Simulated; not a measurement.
# Single-point calculation, with input and output: Be3Fe

Be3Fe (P4mm, 4 atoms in the cell), computed with DFT r2SCAN, scalar-relativistic, plane waves, PAW, spin-polarised.

The structure derives from a Materials Project entry. Figures and captions count atoms from 1; the log counts them from 0 in places.

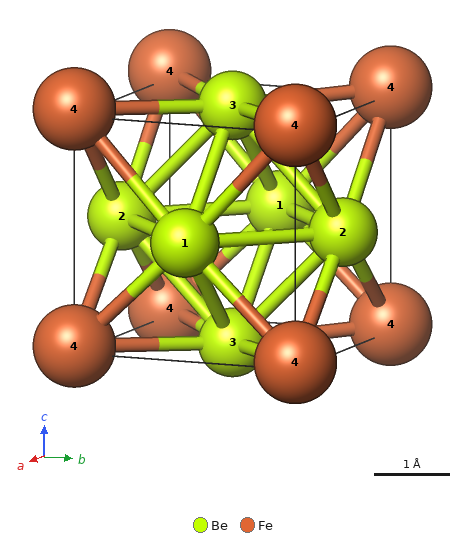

Figure 1. The input geometry (ball-and-stick view of the cell of the calculation, seen slightly off an axis; atoms are numbered from 1 in the order of the input). An atom can appear more than once, as a periodic image. Near neighbours in the periodic cell (some may lie outside the picture): Be has 8 Be at 2.29 Å and 4 Fe at 2.22 to 2.36 Å; Fe has 12 Be at 2.22 to 2.36 Å.

**Results in brief**

| quantity | value |
| --- | --- |
| outcome | converged |
| space group (tolerance 0.01 Å) | P4mm (99) |
| electrons treated | 22 |
| free energy | −4766.4834 eV |
| Fermi energy | 11.556 eV |
| gap on the k-point mesh | none (metallic) |
| net moment of the cell | 1.73 μB |
| integrated absolute moment | 2.18 μB |
| pressure | 1.29 GPa |
| largest force (length of the vector) | 1.432 eV/Å |
| hardware | 2 threads of Arm Neoverse N1, 98 GiB of memory available, shared host |
| wall time | 1.7 min (CPU time 3.3 min) |
| peak memory | 0.53 GiB |

**Notes**

Warnings of the run: the state was not tested for a lower one.

**Input**
```yaml
crystal:
  lattice:
    - [3.2390011067, 0.0, 0.0]
    - [0.0, 3.2390011067, 0.0]
    - [0.0, 0.0, 3.2390011067]
  atoms:
    - { symbol: Be, position: [0.0, 0.5, 0.5], spin: -0.04 }
    - { symbol: Be, position: [0.5, 0.0, 0.5], spin: -0.04 }
    - { symbol: Be, position: [0.5, 0.5, 0.0], spin: -0.04 }
    - { symbol: Fe, position: [0.0, 0.0, 0.0308737159], spin: 1.85 }
magnetization:
  spin_polarized: true
basis:
  ecutwfc: 500
  fft_grid_basis: typed
kpoints:
  mp_grid: { grid: [10, 10, 10] }
hamiltonian:
  xc: r2scan
  pseudopotentials: { kind: paw }
scf:
  occupations: { method: gaussian, width: 0.05 }
output:
  forces: true
  stress: true
  eigenvalues: true
  bader: true
  write_density: true
  volumetric_format: npy
  populations: true
```

Run as:
```bash
dft run input.yaml --threads 2 --pin off --max-ram 4096MiB --backend cpu --events-out ev --progress --plain --runs-dir out
```

**The program's output**
```
Engine: dft, aarch64-unknown-linux-gnu
Pseudopotentials: kind: paw
Pseudopotential: Be, paw, valence charge 2, recommended cutoff 500 eV (meta_gga), Be.paw
Pseudopotential: Fe, paw, valence charge 16, recommended cutoff 500 eV (meta_gga), Fe.paw
Functional definition: r2SCAN
  parameter k0 = 0.174
  parameter k1 = 0.065
  parameter a1 = 4.9479
  exchange = r2scan_x(k0 = k0, k1 = k1, a1 = a1)
  correlation = r2scan_c
Crystal: 4 atoms, lattice volume = 33.981 Å³
Basis set: ecut = 500 eV, 847 PW (Γ), exchange–correlation on 96×96×96 points (64 copies of the dense FFT grid, shifted against one another)
Bands: 16, of which v1, the nominal top of the filled ones, is band 11 counted from 1 (10 counted from 0)
Symmetry: 8 space group operations
Space group: P4mm (ITA 99), of the structure as read, at distance tolerance 3.2e-5 Å
Magnetic group: BNS 99.163 (UNI 823), of the structure as read, at distance tolerance 3.2e-5 Å
k-points: 126 of 1000 (time reversal used)
Non-local potential: Be, projectors of the file, l = 0: 2, l = 1: 2, l = 2: 1
Non-local potential: Fe, projectors of the file, l = 0: 3, l = 1: 2, l = 2: 3, l = 3: 1
PAW form: soft (Blöchl's): semilocal exchange-correlation on the pseudo side does not see the compensation charge
PAW frozen core: Be, regenerated for the run's functional (the file was generated under x = pbe(κ = 0.804, μ = 0.2195149727645171), c = pbe(β = 0.06672455060314922))
PAW frozen core: Fe, regenerated for the run's functional (the file was generated under x = pbe(κ = 0.804, μ = 0.2195149727645171), c = pbe(β = 0.06672455060314922))
PAW one-centre angular grid: Be, 302 points (default); XC on 255 of its mesh's 2635 points in the sphere
PAW one-centre angular grid: Fe, 590 points (default); XC on 160 Gauss nodes
Initial density: superposition of atomic densities (chi_scale 0.1, normalization cell)
Starting moments: Σ|m| = 1.97 μB on 4 of 4 sites
Initial wavefunctions: pseudopotential atomic-orbital guess
Functional: x = r2scan, c = r2scan; τ floored in thin density (d = 2e-4 eV/Å³)
SCF iter   1: F=—  HF=-4766.540496 eV  |F-HF|=—  |Δ(HF+E_count)|=         —  Δρ=7.85e-2 (↑4.22e-2 ↓7.85e-2)  dr2=3.89e0  dr2_τ=3.53e-2  dr2_m=1.54e-1  M=1.819 μB ∫|m|=2.113 μB  β_m=1.00  ethr=3.10e-3  ⟨swp⟩=5.1  Hψ=18808  notcnv=0
Mixer restart at iter 1: flushing history
preconditioner: auto → none  [metal: Δε(μ)=0.005 eV  Ē_g=8.138 eV  σ=0.050 eV  W_gap=0.06  n_scr=6 (ndim 8)  ℏωp=23.8 eV  f_vac=0.000  D(μ)=1.46/eV (n_scr^D=18)  sad-step TF]
SCF iter   2: F=—  HF=-4765.312444 eV  |F-HF|=—  |Δ(HF+E_count)|=    1.23e0  Δρ=1.90e-2 (↑8.96e-3 ↓1.90e-2)  dr2=1.42e-1  dr2_τ=5.86e-3  dr2_m=2.62e-2  M=1.811 μB ∫|m|=2.219 μB  β_m=1.00  ethr=3.10e-3  ⟨swp⟩=2.5  Hψ=10020  notcnv=0  defer=211  κ⁻¹=1.0e0(r=1)
SCF iter   3: F=—  HF=-4765.656109 eV  |F-HF|=—  |Δ(HF+E_count)|=         —  Δρ=1.31e-2 (↑1.31e-2 ↓8.11e-3)  dr2=6.62e-2  dr2_τ=7.83e-4  dr2_m=9.18e-3  M=1.845 μB ∫|m|=2.329 μB  β_m=1.00  ethr=6.46e-4  ⟨swp⟩=2.4  Hψ=7313  notcnv=0  defer=215
Mixer restart at iter 3: flushing history
SCF iter   4: F=—  HF=-4765.992033 eV  |F-HF|=—  |Δ(HF+E_count)|=   3.36e-1  Δρ=7.02e-3 (↑5.16e-3 ↓7.02e-3)  dr2=2.44e-2  dr2_τ=4.92e-4  dr2_m=6.23e-4  M=1.826 μB ∫|m|=2.322 μB  β_m=1.00  ethr=3.01e-4  ⟨swp⟩=3.0  Hψ=7372  notcnv=0  defer=212  κ⁻¹=1.0e0(r=1)
SCF iter   5: F=—  HF=-4766.264807 eV  |F-HF|=—  |Δ(HF+E_count)|=   2.73e-1  Δρ=7.07e-3 (↑3.32e-3 ↓7.07e-3)  dr2=2.43e-2  dr2_τ=2.50e-4  dr2_m=2.02e-3  M=1.788 μB ∫|m|=2.284 μB  β_m=1.00  ethr=1.11e-4  ⟨swp⟩=2.5  Hψ=9541  notcnv=0  defer=213  κ⁻¹=2.1e-1(r=2)
SCF iter   6: F=—  HF=-4766.294632 eV  |F-HF|=—  |Δ(HF+E_count)|=   2.98e-2  Δρ=6.57e-3 (↑3.10e-3 ↓6.57e-3)  dr2=2.11e-2  dr2_τ=2.17e-4  dr2_m=1.80e-3  M=1.784 μB ∫|m|=2.279 μB  β_m=1.00  ethr=1.11e-4  ⟨swp⟩=2.0  Hψ=5198  notcnv=0  defer=213  κ⁻¹=3.7e-3(r=3)
SCF iter   7: F=—  HF=-4766.468275 eV  |F-HF|=—  |Δ(HF+E_count)|=   1.74e-1  Δρ=1.91e-3 (↑1.10e-3 ↓1.91e-3)  dr2=2.13e-3  dr2_τ=1.29e-5  dr2_m=1.22e-4  M=1.747 μB ∫|m|=2.223 μB  β_m=1.00  ethr=9.60e-5  ⟨swp⟩=2.7  Hψ=8232  notcnv=0  defer=213  κ⁻¹=1.2e-4(r=4)
SCF iter   8: F=—  HF=-4766.478876 eV  |F-HF|=—  |Δ(HF+E_count)|=   1.06e-2  Δρ=1.64e-3 (↑6.57e-4 ↓1.64e-3)  dr2=1.61e-3  dr2_τ=6.96e-6  dr2_m=9.18e-5  M=1.740 μB ∫|m|=2.202 μB  β_m=1.00  ethr=9.70e-6  ⟨swp⟩=2.2  Hψ=7530  notcnv=0  defer=214  κ⁻¹=5.9e-5(r=5)
SCF iter   9: F=—  HF=-4766.482890 eV  |F-HF|=—  |Δ(HF+E_count)|=   4.01e-3  Δρ=3.96e-4 (↑3.96e-4 ↓2.84e-4)  dr2=2.10e-5  dr2_τ=9.29e-7  dr2_m=2.26e-5  M=1.735 μB ∫|m|=2.188 μB  β_m=1.00  ethr=7.32e-6  ⟨swp⟩=2.0  Hψ=6743  notcnv=0  defer=216  κ⁻¹=4.5e-5(r=6)
SCF iter  10: F=—  HF=-4766.483215 eV  |F-HF|=—  |Δ(HF+E_count)|=   3.25e-4  Δρ=2.36e-4 (↑1.68e-4 ↓2.36e-4)  dr2=4.44e-5  dr2_τ=3.03e-7  dr2_m=6.24e-7  M=1.733 μB ∫|m|=2.181 μB  β_m=1.00  ethr=9.54e-8  ⟨swp⟩=2.2  Hψ=6916  notcnv=0  defer=216  κ⁻¹=2.8e-5(r=7)
SCF iter  11: F=—  HF=-4766.483347 eV  |F-HF|=—  |Δ(HF+E_count)|=   1.32e-4  Δρ=7.18e-5 (↑7.18e-5 ↓4.04e-5)  dr2=4.41e-7  dr2_τ=1.58e-8  dr2_m=7.65e-7  M=1.733 μB ∫|m|=2.179 μB  β_m=1.00  ethr=9.54e-8  ⟨swp⟩=2.2  Hψ=6283  notcnv=0  defer=216  κ⁻¹=6.8e-6(r=8)
SCF iter  12: F=—  HF=-4766.483381 eV  |F-HF|=—  |Δ(HF+E_count)|=   3.45e-5  Δρ=6.58e-5 (↑6.58e-5 ↓2.38e-5)  dr2=1.70e-6  dr2_τ=1.37e-8  dr2_m=2.01e-7  M=1.732 μB ∫|m|=2.177 μB  β_m=1.00  ethr=2.00e-9  ⟨swp⟩=2.3  Hψ=6951  notcnv=0  defer=215  κ⁻¹=3.6e-6(r=8)
SCF iter  13: F=—  HF=-4766.483403 eV  |F-HF|=—  |Δ(HF+E_count)|=   2.15e-5  Δρ=2.63e-5 (↑2.63e-5 ↓8.93e-6)  dr2=2.66e-7  dr2_τ=2.71e-9  dr2_m=3.12e-8  M=1.732 μB ∫|m|=2.176 μB  β_m=1.00  ethr=2.00e-9  ⟨swp⟩=2.1  Hψ=6843  notcnv=0  defer=215  κ⁻¹=9.2e-7(r=8)
SCF iter  14: F=—  HF=-4766.483409 eV  |F-HF|=—  |Δ(HF+E_count)|=   5.95e-6  Δρ=1.07e-5 (↑6.12e-6 ↓1.07e-5)  dr2=1.47e-8  dr2_τ=3.59e-10  dr2_m=1.99e-8  M=1.732 μB ∫|m|=2.176 μB  β_m=1.00  ethr=1.21e-9  ⟨swp⟩=2.1  Hψ=6842  notcnv=0  defer=215  κ⁻¹=2.1e-7(r=8)
SCF iter  15: F=—  HF=-4766.483410 eV  |F-HF|=—  |Δ(HF+E_count)|=   5.37e-7  Δρ=6.89e-6 (↑6.89e-6 ↓3.23e-6)  dr2=3.12e-8  dr2_τ=1.79e-10  dr2_m=1.12e-9  M=1.732 μB ∫|m|=2.176 μB  β_m=1.00  ethr=6.67e-11  ⟨swp⟩=4.9  Hψ=16335  notcnv=0  κ⁻¹=1.2e-7(r=8)
SCF iter  16: F=-4766.483410 eV  HF=-4766.483410 eV  |F-HF|=4.05e-8  |Δ(HF+E_count)|=   1.88e-7  Δρ=2.60e-6 (↑2.60e-6 ↓9.66e-7)  dr2=3.80e-9  dr2_τ=3.05e-11  dr2_m=2.28e-10  M=1.732 μB ∫|m|=2.175 μB  ethr=6.67e-11  ⟨swp⟩=3.3  Hψ=10791  notcnv=0
SCF 1 converged in 16 iterations: F = -4766.483410 eV  dr2 = 3.80e-9
  greatest PAW one-centre occupation: 1.003 electrons in one spin orbital (limit 2), on the Fe atom at site 3 (counted from 0), in its partial waves of l = 1
```

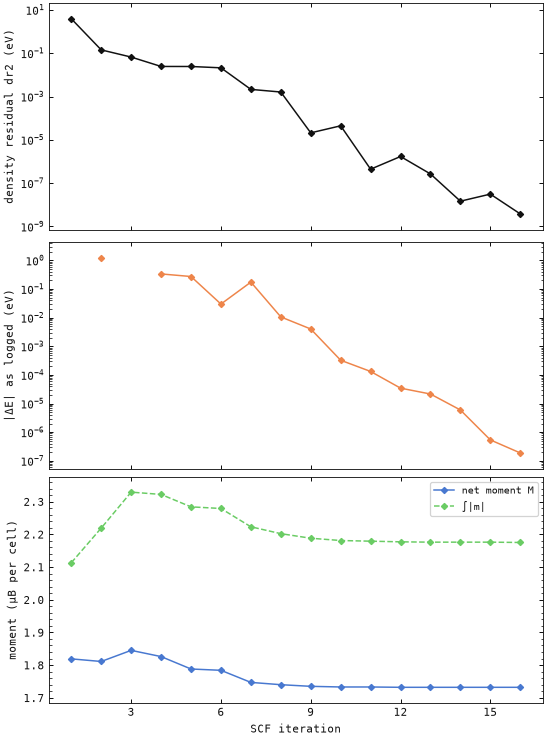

Figure 2. Convergence of the self-consistent field: density residual dr2, size of the energy change and magnetic moment against the SCF iteration. The residual falls unevenly and jumps up by a factor of two or more 3 times on the way down. The net moment goes from 1.8 to 1.7 μB per cell.

```
the search or the solves at the SCF's close seem to have found levels that the self-consistency loop had missed (the run counts 1). By its estimate they hold under 1e-12 electrons; where the run keeps them, the occupations were computed again with them
this state was not tested for a lower state beside it, because the mixer in use, unlike msr1, does not test its closes by its own steps (another_mixer; see scf.mixing.algorithm and scf.lower_state_search)
SCF converged after 16 iterations
Magnetization: 1.7320 μB (11.8660 up, 10.1340 down)
Absolute magnetization: 2.1763 μB (∫|ρ↑−ρ↓|, with the PAW one-centre terms)
Spin contamination: 0.1146 ħ² per cell (⟨S²⟩ above its minimum at these occupations)
Per-site moments (μB) at R_I (Å): [(-0.03708823361494803, 0.9160531906395379), (-0.0370882336149483, 0.9160531906395379), (-0.03854730632561846, 0.9447568543125497), (1.8263898990881806, 0.9160531906395379)]
Free energy (F): -4766.483410 eV
Harris-Foulkes:  -4766.483410 eV  (|F-HF|=4.05e-8)
Internal energy: -4766.482700 eV  (E = F + TS)
E sigma→0 (E₀):  -4766.483055 eV
Entropy (-TS):   -0.000709 eV (-0.177 meV/atom)
Fermi energy:    11.555654 eV
--- Per-component energies (eV) ---
  E_band       = -307.145173
  E_kinetic    = 417.231746
  E_local      = -3018.514638  (includes V_loc(G=0)·N_el)
  E_nonlocal   = 232.419925
  E_hartree    = 1304.006916
  E_xc         = -171.640847
  E_vxc        = -237.772470  (∫ρ·V_xc dr)
  E_paw        = -1560.573681  (= ΣΔE_a)
  E_vpaw       = -323.756814  (= ΣTr[D̂ρ^β])
  E_aug_tail   = 0.000255  (compensation charges beyond the density's cutoff)
  E_vtau       = 15.237341  (kinetic-family band-sum trace: ∫τ·v_τ [+ j·A + Jᵃ·Aᵃ] dr)
  E_ewald      = -1969.086820
  E_core_change = -0.325556  (= ΣΔE_core)
  E_smearing   = -0.000709  (= −TS)
  E_closure    = -0.000000  (closes the sum)
  Σ components = -4766.483410   (vs F -4766.483410, Δ=0.00e0)
--- Forces (eV/Å), atoms counted from 1 ---
  atom   1  Be    -0.00000000     0.00000000     0.56653289
  atom   2  Be    -0.00000000     0.00000000     0.56653289
  atom   3  Be     0.00000000     0.00000000     0.29877948
  atom   4  Fe     0.00000000     0.00000000    -1.43192314
  max |Σ_I F_I| component: 7.79e-5 eV/Å
--- Stress (GPa, compression-positive) ---
        1.294663       0.000000      -0.000000
        0.000000       1.294663       0.000000
       -0.000000       0.000000       1.295412
  P = ⅓ Tr σ = 1.2949 GPa (12.949 kbar)
--- Band table (eV; the first three rows and the last of 252) ---
  k-point 0 ↑: bands = ["-79.9743", "-44.6913", "-44.6913", "-44.6900", "0.5699", "7.5169", "7.5319", "9.5847", "9.5847", "9.6177", "10.9567", "10.9567", "10.9995", "17.4250", "19.5316", "19.5591"]
  k-point 1 ↑: bands = ["-79.9743", "-44.6915", "-44.6911", "-44.6911", "0.6971", "7.4370", "7.5243", "9.3341", "9.3341", "9.6243", "10.5049", "11.3378", "11.3378", "17.8404", "19.5199", "19.8896"]
  k-point 2 ↑: bands = ["-79.9741", "-44.6952", "-44.6908", "-44.6908", "1.0755", "7.0152", "7.5046", "8.9201", "8.9201", "9.6418", "9.7300", "12.1508", "12.1508", "17.9877", "19.4226", "20.6580"]
  k-point 125 ↓: bands = ["-77.1228", "-41.9040", "-41.9040", "-41.9000", "7.2956", "8.2882", "8.2882", "8.4101", "8.4428", "8.4623", "8.4623", "13.2119", "13.2367", "15.8152", "16.6183", "16.6183"]
--- Löwdin populations: 4 sites ---
  site symbol       q [e]    m [muB]
     0     Be      1.1586    -0.0039
     1     Be      1.1586    -0.0039
     2     Be      1.1589    -0.0036
     3     Fe     16.5057     1.8877
  spilling = 0.091737 (of n_electrons = 22.000000)
--- Bader charges: 4 sites ---
  site symbol  charge [e]  shift [e]    m [muB]
     0     Be      1.3231     0.0008    -0.0218
     1     Be      1.3231     0.0008    -0.0218
     2     Be      1.2800     0.0007    -0.0197
     3     Fe     -3.9262     0.0022     1.7953
  estimated error of the sums over rays = 7.8e-4 e
```

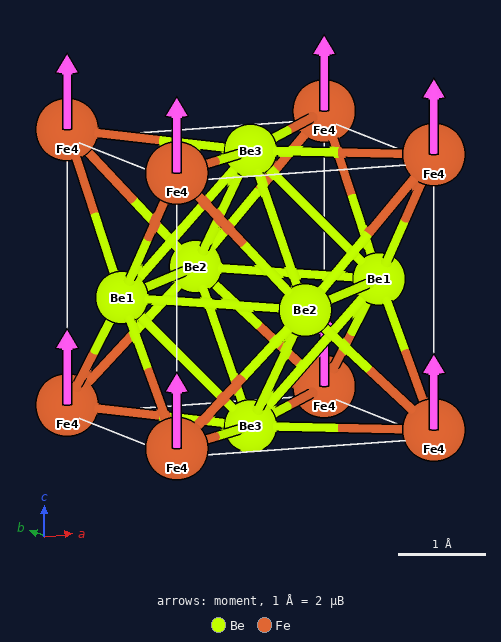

Figure 3. Magnetic moments of the sites as pink arrows (ball-and-stick view of the cell of the calculation, seen slightly off an axis; atoms are numbered from 1 in the order of the input); small moments hardly show. The run is collinear, so the axis drawn is arbitrary. Site moments: Fe4 (1.83 μB). They are counted near the atoms and needn't add up to the moment of the cell.

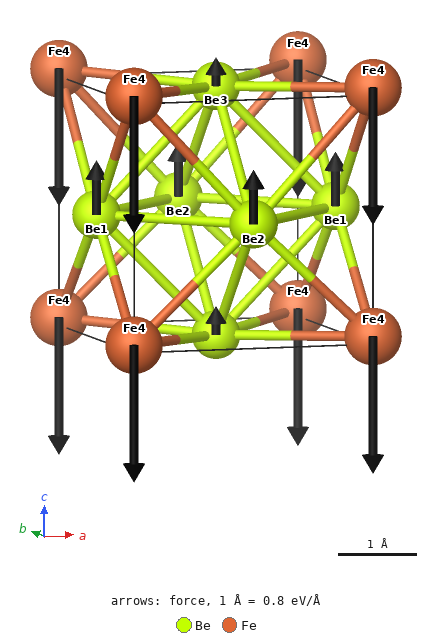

Figure 4. Forces on the atoms as black arrows (ball-and-stick view of the cell of the calculation, seen slightly off an axis; atoms are numbered from 1 in the order of the input). The largest act on Fe4 (1.43 eV/Å); Be1, Be2 (0.57 eV/Å). The geometry is not a stationary point of this energy.

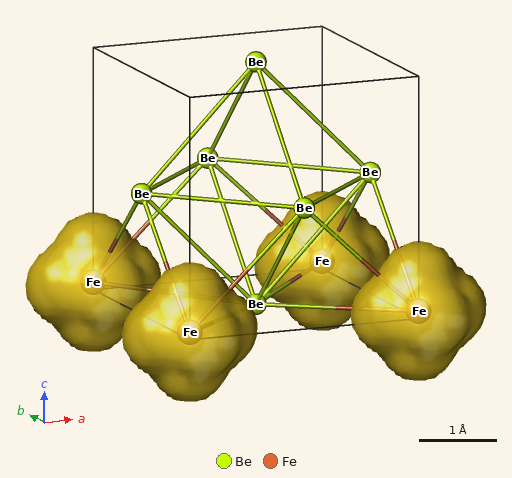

Figure 5. Isosurface of the spin density (up minus down) at +0.15 e/Å³ (yellow), seen slightly off an axis. Sticks mark near contacts. The outline is the cell set on symmetry axes. The cell of the calculation (4 atoms) carries 1.7 μB net. In a PAW calculation such maps are meaningful between the atoms, not at the nuclei.

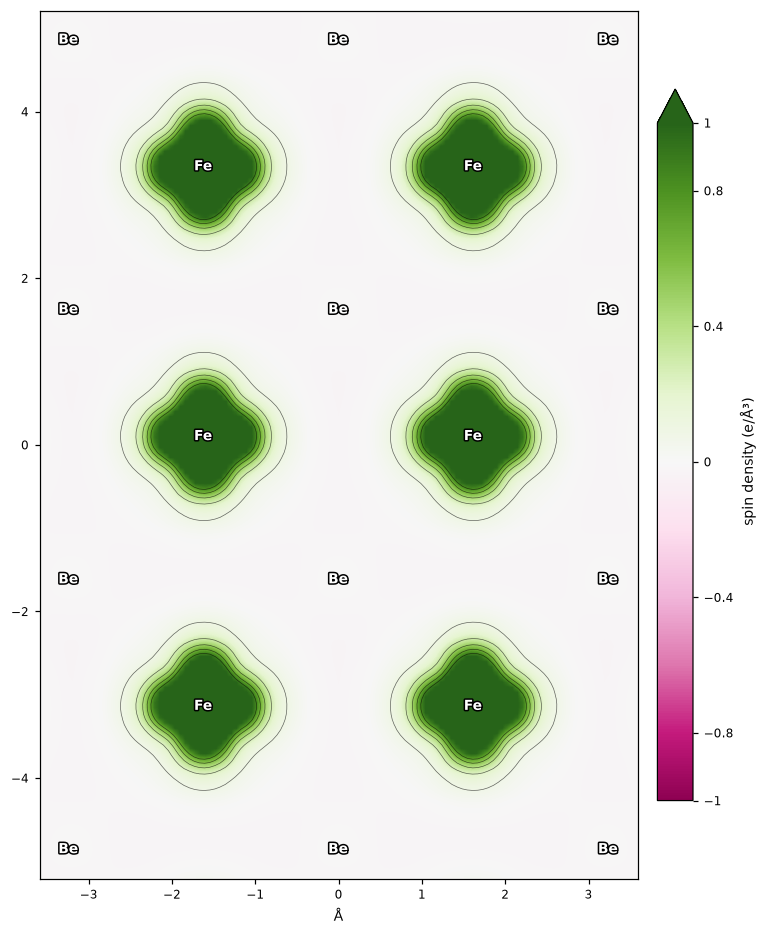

Figure 6. Spin density (up minus down) on the (010) plane of the conventional cell. Atoms in the plane: Be and Fe. The cell of the calculation (4 atoms) carries 1.7 μB net.
